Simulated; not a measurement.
**Geometry relaxation, with input and output: Zn$_{36}$O$_{35}$ (charge +1) (part 1 of 3)**

The run: geometry relaxation of Zn$_{36}$O$_{35}$ (defect cell, 71 atoms in the cell, total charge +1). Method and program: DFT PBE, scalar-relativistic, plane waves, PAW, spin-polarised.

The structure derives from a Materials Project entry. It belongs to a series of runs on one base structure; here: O vacancy (site b), charge +1, atoms relaxed at the host's cell, started again with a moment of 3 μB.

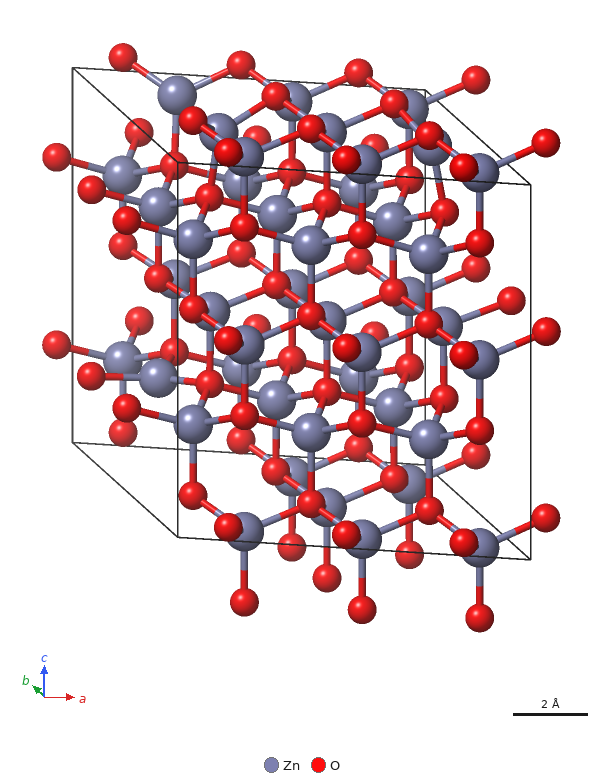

*The structure as given in the input (ball-and-stick view of the cell of the calculation, seen slightly off an axis; bonded neighbours outside the cell are drawn too). An atom can appear more than once, as a periodic image.*

Near neighbours in the periodic cell (some may lie outside the picture): Zn has 3 O at 1.92 Å; Zn has 4 O at 1.97 to 2.05 Å; O has 4 Zn at 1.92 to 2.05 Å.

## Input file
```yaml
crystal:
  lattice:
    - [9.8381723382, -1.0e-10, 0.0]
    - [-4.9190861692, -8.5201071717, 0.0]
    - [0.0, 0.0, -10.5864663484]
  atoms:
    - { symbol: Zn, position: [0.1111111111, 0.5555555556, 0.2910884649], spin: 0.75 }
    - { symbol: Zn, position: [0.1111111111, 0.5555555556, 0.7471730497] }
    - { symbol: Zn, position: [0.4461842983, 0.5568460525, 0.2521184351] }
    - { symbol: Zn, position: [0.4487913922, 0.5580900782, 0.7465511244] }
    - { symbol: Zn, position: [0.1098206142, 0.2204823684, 0.2521184351] }
    - { symbol: Zn, position: [0.1085765884, 0.2178752745, 0.7465511244] }
    - { symbol: Zn, position: [0.7773284208, 0.5568460525, 0.2521184351] }
    - { symbol: Zn, position: [0.7759653527, 0.5580900782, 0.7465511244] }
    - { symbol: Zn, position: [0.4444444444, 0.2222222222, 0.2498558458] }
    - { symbol: Zn, position: [0.4444444444, 0.2222222222, 0.7496410541] }
    - { symbol: Zn, position: [0.1098206142, 0.8893382458, 0.2521184351] }
    - { symbol: Zn, position: [0.1085765884, 0.890701314, 0.7465511244] }
    - { symbol: Zn, position: [0.7773284208, 0.2204823684, 0.2521184351] }
    - { symbol: Zn, position: [0.7759653527, 0.2178752745, 0.7465511244] }
    - { symbol: Zn, position: [0.4461842983, 0.8893382458, 0.2521184351] }
    - { symbol: Zn, position: [0.4487913922, 0.890701314, 0.7465511244] }
    - { symbol: Zn, position: [0.7777777778, 0.8888888889, 0.2495539601] }
    - { symbol: Zn, position: [0.7777777778, 0.8888888889, 0.7485676446] }
    - { symbol: Zn, position: [0.8839990742, 0.4419995371, 0.5040039101] }
    - { symbol: Zn, position: [0.8481721577, 0.4240860789, 0.9864545415], spin: 0.75 }
    - { symbol: Zn, position: [0.2246671296, 0.4419995371, 0.5040039101] }
    - { symbol: Zn, position: [0.2425805878, 0.4240860789, 0.9864545415], spin: 0.75 }
    - { symbol: Zn, position: [0.8881304848, 0.1095943029, 0.4987838708] }
    - { symbol: Zn, position: [0.8877713064, 0.1088759462, 0.997719629] }
    - { symbol: Zn, position: [0.5548114252, 0.4429561838, 0.4985052879] }
    - { symbol: Zn, position: [0.5558615282, 0.4450563897, 1.0005122846] }
    - { symbol: Zn, position: [0.2237104829, 0.1118552414, 0.4985052879] }
    - { symbol: Zn, position: [0.221610277, 0.1108051385, 1.0005122846] }
    - { symbol: Zn, position: [0.8881304848, 0.7785361819, 0.4987838708] }
    - { symbol: Zn, position: [0.8877713064, 0.7788953602, 0.997719629] }
    - { symbol: Zn, position: [0.5548114252, 0.1118552414, 0.4985052879] }
    - { symbol: Zn, position: [0.5558615282, 0.1108051385, 1.0005122846] }
    - { symbol: Zn, position: [0.2246671296, 0.7826675924, 0.5040039101] }
    - { symbol: Zn, position: [0.2425805878, 0.8184945089, 0.9864545415], spin: 0.75 }
    - { symbol: Zn, position: [0.5570723637, 0.7785361819, 0.4987838708] }
    - { symbol: Zn, position: [0.5577907205, 0.7788953602, 0.997719629] }
    - { symbol: O, position: [0.1111111111, 0.5555555556, 0.5569584278] }
    - { symbol: O, position: [0.444077022, 0.5570504776, 0.061823761] }
    - { symbol: O, position: [0.4459389878, 0.5561840062, 0.559463752] }
    - { symbol: O, position: [0.1096161891, 0.2225896447, 0.061823761] }
    - { symbol: O, position: [0.1104826605, 0.2207276788, 0.559463752] }
    - { symbol: O, position: [0.7796401223, 0.5570504776, 0.061823761] }
    - { symbol: O, position: [0.776911685, 0.5561840062, 0.559463752] }
    - { symbol: O, position: [0.4444444444, 0.2222222222, 0.0598741275] }
    - { symbol: O, position: [0.4444444444, 0.2222222222, 0.5612245571] }
    - { symbol: O, position: [0.1096161891, 0.8870265444, 0.061823761] }
    - { symbol: O, position: [0.1104826605, 0.8897549816, 0.559463752] }
    - { symbol: O, position: [0.7796401223, 0.2225896447, 0.061823761] }
    - { symbol: O, position: [0.776911685, 0.2207276788, 0.559463752] }
    - { symbol: O, position: [0.444077022, 0.8870265444, 0.061823761] }
    - { symbol: O, position: [0.4459389878, 0.8897549816, 0.559463752] }
    - { symbol: O, position: [0.7777777778, 0.8888888889, 0.0603945063] }
    - { symbol: O, position: [0.7777777778, 0.8888888889, 0.5605215745] }
    - { symbol: O, position: [0.8873358784, 0.4436679392, 0.3107833984] }
    - { symbol: O, position: [0.8890596534, 0.4445298267, 0.8078555611] }
    - { symbol: O, position: [0.2229987275, 0.4436679392, 0.3107833984] }
    - { symbol: O, position: [0.22213684, 0.4445298267, 0.8078555611] }
    - { symbol: O, position: [0.8887615327, 0.1108563987, 0.3099545905] }
    - { symbol: O, position: [0.8889451313, 0.111223596, 0.8102260006] }
    - { symbol: O, position: [0.5553477983, 0.4440289299, 0.3094842382] }
    - { symbol: O, position: [0.5556541059, 0.4446415452, 0.812275736] }
    - { symbol: O, position: [0.2226377368, 0.1113188684, 0.3094842382] }
    - { symbol: O, position: [0.2220251215, 0.1110125608, 0.812275736] }
    - { symbol: O, position: [0.8887615327, 0.777905134, 0.3099545905] }
    - { symbol: O, position: [0.8889451313, 0.7777215353, 0.8102260006] }
    - { symbol: O, position: [0.5553477983, 0.1113188684, 0.3094842382] }
    - { symbol: O, position: [0.5556541059, 0.1110125608, 0.812275736] }
    - { symbol: O, position: [0.2229987275, 0.7793307883, 0.3107833984] }
    - { symbol: O, position: [0.22213684, 0.7776070133, 0.8078555611] }
    - { symbol: O, position: [0.555810268, 0.777905134, 0.3099545905] }
    - { symbol: O, position: [0.5554430707, 0.7777215353, 0.8102260006] }
  host:
    lattice:
      - [3.2793907794, 0.0, 0.0]
      - [-1.6396953897, 2.8400357239, 0.0]
      - [0.0, 0.0, 5.2932331742]
    atoms:
      - { symbol: Zn, position: [0.6666666667, 0.3333333333, 0.5006044116] }
      - { symbol: Zn, position: [0.3333333333, 0.6666666667, 0.0006044116] }
      - { symbol: O, position: [0.6666666667, 0.3333333333, 0.8797055884] }
      - { symbol: O, position: [0.3333333333, 0.6666666667, 0.3797055884] }
total_charge: 1
basis:
  ecutwfc: 420
  xc_grid: 2
kpoints:
  mp_grid: { grid: [1, 1, 1], shift: [0.0, 0.0, 0.0] }
hamiltonian:
  xc: pbe
scf:
  occupations: { method: gaussian, width: 0.01 }
output:
  forces: true
  stress: false
  eigenvalues: true
  populations: true
  charged_corrections:
    defect_position: [0.11111111, 0.55555556, 0.06014721]
    epsilon: [[10.5528, 0.0, 0.0], [0.0, 10.5528, 0.0], [0.0, 0.0, 11.5878]]
magnetization:
  spin_polarized: true
relax:
  adjacent_minimum: "off"
  f_tol: 0.025
  max_steps: 45
```

Machine: 4 threads of Oxide Virtual Turin-like (Zen 5), 32 GiB of memory available, shared host.

Run as:
```bash
dft run input.yaml --threads 4 --pin off --max-ram 10240MiB --backend cpu --events-out ev --progress --plain --runs-dir out
```

## What the program printed
```
Engine: dft, x86_64-unknown-linux-gnu
Pseudopotentials: kind: paw
Pseudopotential: Zn, paw, valence charge 12, recommended cutoff 420 eV (normal), Zn.paw
Pseudopotential: O, paw, valence charge 6, recommended cutoff 420 eV (normal), O.paw
Functional definition: PBE
  parameter kappa = 0.804
  parameter beta = 0.06672455060314922
  exchange = pbe_x(kappa = kappa, mu = beta*pi^2/3)
  correlation = pbe_c(beta = beta)
Crystal: 71 atoms, lattice volume = 887.382 Å³
Basis set: ecut = 420 eV, 17351 PW (Γ), exchange–correlation on 144×144×144 points (8 copies of the dense FFT grid, shifted against one another)
Bands: 393, of which v1, the nominal top of the filled ones, is band 321 counted from 1 (320 counted from 0)
Symmetry: 6 space group operations
Space group: P3m1 (ITA 156), of the structure as read, at distance tolerance 9.6e-5 Å
Magnetic group: BNS 156.49 (UNI 1279), of the structure as read, at distance tolerance 9.6e-5 Å
k-points: 1
Non-local potential: Zn, projectors of the file, l = 0: 2, l = 1: 2, l = 2: 3, l = 3: 1
Non-local potential: O, projectors of the file, l = 0: 2, l = 1: 2, l = 2: 1
PAW form: soft (Blöchl's): semilocal exchange-correlation on the pseudo side does not see the compensation charge
PAW one-centre angular grid: Zn, 590 points (default); XC on 64 Gauss nodes
PAW one-centre angular grid: O, 110 points (default); XC on 64 Gauss nodes
Initial density: superposition of atomic densities (chi_scale 0.1, normalization cell, long waves kept (reshape's long-wave potential 0.20 eV rms))
Starting moments: Σ|m| = 3 μB on 4 of 71 sites
Initial wavefunctions: pseudopotential atomic-orbital guess
Functional: x = pbe(κ = 0.804, μ = 0.2195149727645171), c = pbe(β = 0.06672455060314922)
SCF iter   1: F=—  HF=-139382.596765 eV  |F-HF|=—  |Δ(HF+E_count)|=         —  Δρ=6.29e-2 (↑5.04e-2 ↓6.29e-2)  dr2=5.25e1  dr2_m=4.34e0  M=0.991 μB ∫|m|=1.043 μB  β_m=0.30  ethr=3.10e-3  ⟨swp⟩=5.0  Hψ=2646  notcnv=0
preconditioner: auto → Resta (q_TF=auto, 2.584 Å⁻¹)  ε∞=6.3  [insulator: Δε(μ)=0.037 eV  Ē_g=13.657 eV  σ=0.010 eV  W_gap=0.99  n_scr=242 (ndim 8)  ℏωp=31.6 eV  f_vac=0.014  D(μ)=3.76/eV (n_scr^D=8)  ε∞_Penn≈6.3]
spin=Collinear: Resta preconditioning applied to the charge; magnetization (m = ρ↑ − ρ↓) channel mixes plain (no charge-response kernel on spin).
SCF iter   2: F=—  HF=-139369.394512 eV  |F-HF|=—  |Δ(HF+E_count)|=    1.32e1  Δρ=3.58e-2 (↑2.81e-2 ↓3.58e-2)  dr2=1.70e1  dr2_m=2.14e0  M=0.997 μB ∫|m|=1.054 μB  β_m=0.30  ethr=3.10e-3  ⟨swp⟩=2.0  Hψ=1486  notcnv=0  defer=134
SCF iter   3: F=—  HF=-139364.307846 eV  |F-HF|=—  |Δ(HF+E_count)|=    5.09e0  Δρ=1.38e-2 (↑1.29e-2 ↓1.38e-2)  dr2=1.70e0  dr2_m=1.06e0  M=0.999 μB ∫|m|=1.065 μB  β_m=0.30  ethr=2.65e-3  ⟨swp⟩=2.5  Hψ=1264  notcnv=0  defer=134
SCF iter   4: F=—  HF=-139363.511836 eV  |F-HF|=—  |Δ(HF+E_count)|=   7.96e-1  Δρ=9.01e-3 (↑9.01e-3 ↓8.20e-3)  dr2=1.94e-1  dr2_m=5.33e-1  M=1.000 μB ∫|m|=1.071 μB  β_m=0.30  ethr=2.65e-4  ⟨swp⟩=2.0  Hψ=1360  notcnv=0  defer=134
SCF iter   5: F=—  HF=-139363.788034 eV  |F-HF|=—  |Δ(HF+E_count)|=   2.76e-1  Δρ=7.82e-3 (↑7.82e-3 ↓5.82e-3)  dr2=2.14e-1  dr2_m=2.68e-1  M=1.000 μB ∫|m|=1.077 μB  β_m=0.30  ethr=3.02e-5  ⟨swp⟩=2.0  Hψ=1234  notcnv=0  defer=134
SCF iter   6: F=—  HF=-139363.793007 eV  |F-HF|=—  |Δ(HF+E_count)|=   4.97e-3  Δρ=4.48e-3 (↑4.48e-3 ↓3.97e-3)  dr2=2.29e-2  dr2_m=1.36e-1  M=1.000 μB ∫|m|=1.082 μB  β_m=0.30  ethr=3.02e-5  ⟨swp⟩=2.0  Hψ=916  notcnv=0  defer=134
SCF iter   7: F=—  HF=-139363.768262 eV  |F-HF|=—  |Δ(HF+E_count)|=   2.47e-2  Δρ=3.03e-3 (↑2.84e-3 ↓3.03e-3)  dr2=1.81e-3  dr2_m=6.91e-2  M=1.000 μB ∫|m|=1.086 μB  β_m=0.30  ethr=3.58e-6  ⟨swp⟩=2.0  Hψ=1234  notcnv=0  defer=134
Mixer restart at iter 7: flushing history
spin-set hold released at iteration 7 (site moments contracting): the magnetisation degrees of freedom join the quasi-Newton model from the next iteration; the mixer history was flushed
SCF iter   8: F=—  HF=-139363.777442 eV  |F-HF|=—  |Δ(HF+E_count)|=   9.18e-3  Δρ=2.23e-3 (↑1.99e-3 ↓2.23e-3)  dr2=1.67e-3  dr2_m=3.52e-2  M=1.000 μB ∫|m|=1.090 μB  β_m=0.65  ethr=2.82e-7  ⟨swp⟩=2.0  Hψ=1226  notcnv=0  defer=134
SCF iter   9: F=—  HF=-139363.790547 eV  |F-HF|=—  |Δ(HF+E_count)|=   1.31e-2  Δρ=2.50e-4 (↑2.50e-4 ↓2.09e-4)  dr2=9.67e-4  dr2_m=2.38e-5  M=1.000 μB ∫|m|=1.102 μB  β_m=0.54  ethr=2.61e-7  ⟨swp⟩=2.0  Hψ=1304  notcnv=0  defer=134
SCF iter  10: F=—  HF=-139363.788366 eV  |F-HF|=—  |Δ(HF+E_count)|=   2.18e-3  Δρ=9.52e-5 (↑9.21e-5 ↓9.52e-5)  dr2=2.72e-4  dr2_m=6.65e-6  M=1.000 μB ∫|m|=1.103 μB  β_m=0.70  ethr=1.51e-7  ⟨swp⟩=2.0  Hψ=1226  notcnv=0  defer=134
SCF iter  11: F=—  HF=-139363.788380 eV  |F-HF|=—  |Δ(HF+E_count)|=   1.38e-5  Δρ=2.59e-5 (↑2.43e-5 ↓2.59e-5)  dr2=3.83e-5  dr2_m=2.65e-7  M=1.000 μB ∫|m|=1.104 μB  β_m=0.85  ethr=4.24e-8  ⟨swp⟩=2.0  Hψ=1165  notcnv=0  defer=134
SCF iter  12: F=-139363.788411 eV  HF=-139363.788409 eV  |F-HF|=1.35e-6  |Δ(HF+E_count)|=   2.95e-5  Δρ=2.04e-5 (↑2.04e-5 ↓1.97e-5)  dr2=1.27e-5  dr2_m=2.62e-8  M=1.000 μB ∫|m|=1.104 μB  ethr=2.44e-9  ⟨swp⟩=12.0  Hψ=4821  notcnv=0
SCF 1 converged in 12 iterations: F = -139363.788411 eV  dr2 = 1.27e-5
  greatest PAW one-centre occupation: 0.988 electrons in one spin orbital (limit 2), on the Zn atom at site 33 (counted from 0), in its partial waves of l = 2
relax step   1: F+E_penalty+E_count = -139363.78841084 eV  Δ(F+E_penalty+E_count) = +0.000e0 eV  max|allowed force component| = 1.929e-2 eV/Å  Δτ_max = 0.0000 Å  (12 SCF iters, dr2 threshold 1.56e-5 eV, accepted)
Initial density: handed on by an earlier stage of this run
Starting moments: Σ|m| = 3 μB on 4 of 71 sites; this step starts from the density that it was given
Initial wavefunctions: those handed on with the density
iter 1 solved again at ethr=1.98e-9 eV; its pass at ethr=3.10e-3 eV (dr2=1.27e-5 eV) is discarded
SCF iter   1: F=—  HF=-139363.788409 eV  |F-HF|=—  |Δ(HF+E_count)|=         —  Δρ=2.04e-5 (↑2.04e-5 ↓1.97e-5)  dr2=1.27e-5  dr2_m=2.62e-8  M=1.000 μB ∫|m|=1.104 μB  β_m=0.30  ethr=1.98e-9  ⟨swp⟩=1.0  Hψ=1833  notcnv=0
preconditioner: auto → Resta (q_TF=auto, 2.584 Å⁻¹)  ε∞=7.6  [insulator: Δε(μ)=0.069 eV  Ē_g=12.279 eV  σ=0.010 eV  W_gap=1.00  n_scr=242 (ndim 8)  ℏωp=31.6 eV  f_vac=0.055  D(μ)=0.00/eV (n_scr^D=0)  ε∞_Penn≈7.6]
spin=Collinear: Resta preconditioning applied to the charge; magnetization (m = ρ↑ − ρ↓) channel mixes plain (no charge-response kernel on spin).
SCF iter   2: F=—  HF=-139363.788410 eV  |F-HF|=—  |Δ(HF+E_count)|=   7.18e-7  Δρ=1.22e-5 (↑1.22e-5 ↓1.11e-5)  dr2=6.59e-6  dr2_m=1.52e-8  M=1.000 μB ∫|m|=1.104 μB  β_m=0.45  ethr=1.98e-9  ⟨swp⟩=2.0  Hψ=1133  notcnv=0
SCF iter   3: F=—  HF=-139363.788414 eV  |F-HF|=—  |Δ(HF+E_count)|=   3.53e-6  Δρ=6.79e-6 (↑6.79e-6 ↓6.45e-6)  dr2=3.25e-6  dr2_m=4.47e-9  M=1.000 μB ∫|m|=1.104 μB  β_m=0.70  ethr=1.03e-9  ⟨swp⟩=2.0  Hψ=881  notcnv=0
SCF iter   4: F=—  HF=-139363.788417 eV  |F-HF|=—  |Δ(HF+E_count)|=   3.07e-6  Δρ=3.74e-6 (↑3.72e-6 ↓3.74e-6)  dr2=5.24e-7  dr2_m=1.43e-10  M=1.000 μB ∫|m|=1.104 μB  β_m=0.62  ethr=5.06e-10  ⟨swp⟩=2.0  Hψ=1242  notcnv=0
SCF iter   5: F=-139363.788417 eV  HF=-139363.788417 eV  |F-HF|=1.28e-9  |Δ(HF+E_count)|=   4.49e-8  Δρ=1.36e-6 (↑1.36e-6 ↓1.14e-6)  dr2=7.44e-8  dr2_m=3.67e-10  M=1.000 μB ∫|m|=1.104 μB  ethr=1.56e-11  ⟨swp⟩=3.5  Hψ=3270  notcnv=0
SCF 2 converged in 5 iterations: F = -139363.788417 eV  dr2 = 7.44e-8
relax step   2: F+E_penalty+E_count = -139363.78841685 eV  Δ(F+E_penalty+E_count) = -6.013e-6 eV  max|allowed force component| = 1.929e-2 eV/Å  Δτ_max = 0.0000 Å  (5 SCF iters, accepted)
```

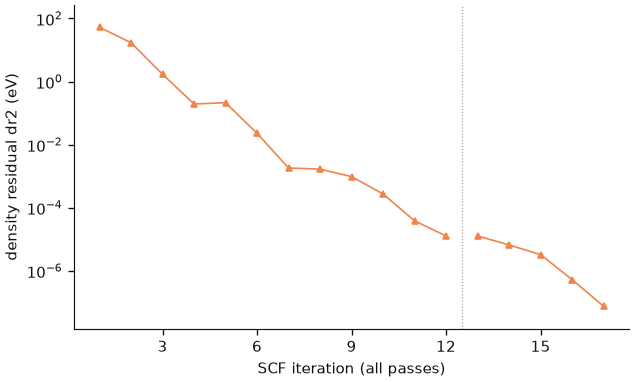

*Convergence of the self-consistent field: density residual dr2 against the SCF iteration. The dotted lines part the SCF passes of the relaxation: geometry steps, rejected trials and re-solves on a re-selected basis.*

The passes take 12 and 5 iterations.

```
SCF converged after 5 iterations
Magnetization: 1.0000 μB (321.0000 up, 320.0000 down)
Absolute magnetization: 1.0934 μB (∫|ρ↑−ρ↓|, with the PAW one-centre terms)
Spin contamination: 0.0005 ħ² per cell (⟨S²⟩ above its minimum at these occupations)
Per-site moments (μB) at R_I (Å): [(0.00565657956261284, 0.7911566790804173), (0.002375215795505868, 0.8241734445598983), (0.0022920768362761053, 0.816951985348474), (0.0024550115372796067, 0.8170589195509473), (0.002292076836276279, 0.8169519853484751), (0.00245501153727974, 0.8170589195509473), (0.0022920768362763673, 0.8169519853484746), (0.0024550115372798144, 0.8170589195509473), (0.0020286247473796505, 0.8218889960296267), (0.0022809398750189623, 0.822799273301738), (0.0022920768362761404, 0.816951985348475), (0.002455011537279633, 0.8170589195509473), (0.0022920768362762645, 0.8169519853484736), (0.0024550115372797008, 0.8170589195509473), (0.002292076836276162, 0.8169519853484746), (0.0024550115372795568, 0.8170589195509473), (0.0021555471956770543, 0.8234989823080943), (0.0023003414997113925, 0.8211816496382887), (0.0024165075849660006, 0.8146366566855278), (0.006821667308562907, 0.791784484724659), (0.002416507584965999, 0.8146366566855282), (0.006821667308563012, 0.79178448472466), (0.002196639927373337, 0.8211965843899861), (0.0024463033642350696, 0.8188107545001966), (0.0022617068461529177, 0.8227084104264186), (0.0030292755571503624, 0.8220147465112123), (0.00226170684615286, 0.8227084104264187), (0.0030292755571503507, 0.8220147465112123), (0.002196639927373686, 0.8211965843899877), (0.0024463033642354226, 0.8188107545001966), (0.002261706846152923, 0.8227084104264176), (0.0030292755571503277, 0.8220147465112123), (0.002416507584966325, 0.8146366566855281), (0.006821667308563233, 0.7917844847246597), (0.002196639927373628, 0.821196584389987), (0.002446303364235321, 0.8188107545001966), (0.0029241379343425767, 0.8306515361586664), (0.005010171940795831, 0.79178448472466), (0.003377600632754898, 0.8146366566855282), (0.005010171940795749, 0.7917844847246601), (0.0033776006327548742, 0.8146366566855283), (0.005010171940795827, 0.791784484724659), (0.00337760063275487, 0.8146366566855278), (0.0031583663754118285, 0.8249483088021548), (0.0030883120962519033, 0.8227084104264176), (0.005010171940795705, 0.7917844847246605), (0.003377600632754766, 0.8146366566855288), (0.005010171940795795, 0.7917844847246605), (0.0033776006327549055, 0.8146366566855284), (0.005010171940795614, 0.7917844847246597), (0.0033776006327547055, 0.8146366566855281), (0.003840125434284494, 0.8201688740689413), (0.003156268138225325, 0.8211816496382887), (0.0049907450688391475, 0.7911566790804181), (0.005466026934817817, 0.7930548914372103), (0.004990745068839201, 0.7911566790804181), (0.005466026934817867, 0.7930548914372103), (0.003267018934845543, 0.8169519853484736), (0.0030697868404068133, 0.8188107545001966), (0.0036277242369467935, 0.819427739733915), (0.003137288936368096, 0.8220147465112123), (0.00362772423694659, 0.8194277397339146), (0.0031372889363680133, 0.8220147465112123), (0.0032670189348457117, 0.8169519853484746), (0.0030697868404067985, 0.8188107545001966), (0.0036277242369466703, 0.8194277397339147), (0.003137288936368031, 0.8220147465112123), (0.004990745068838997, 0.7911566790804173), (0.00546602693481776, 0.7930548914372102), (0.0032670189348454615, 0.816951985348474), (0.0030697868404067703, 0.8188107545001966)]
Free energy (F): -139363.788417 eV
```

The PBE relaxation behind this (71 atoms in its input) took 34 s (wall time) on 4 threads of virtual AMD Turin (Zen 5). The machine was shared with other jobs. The program was a development build.
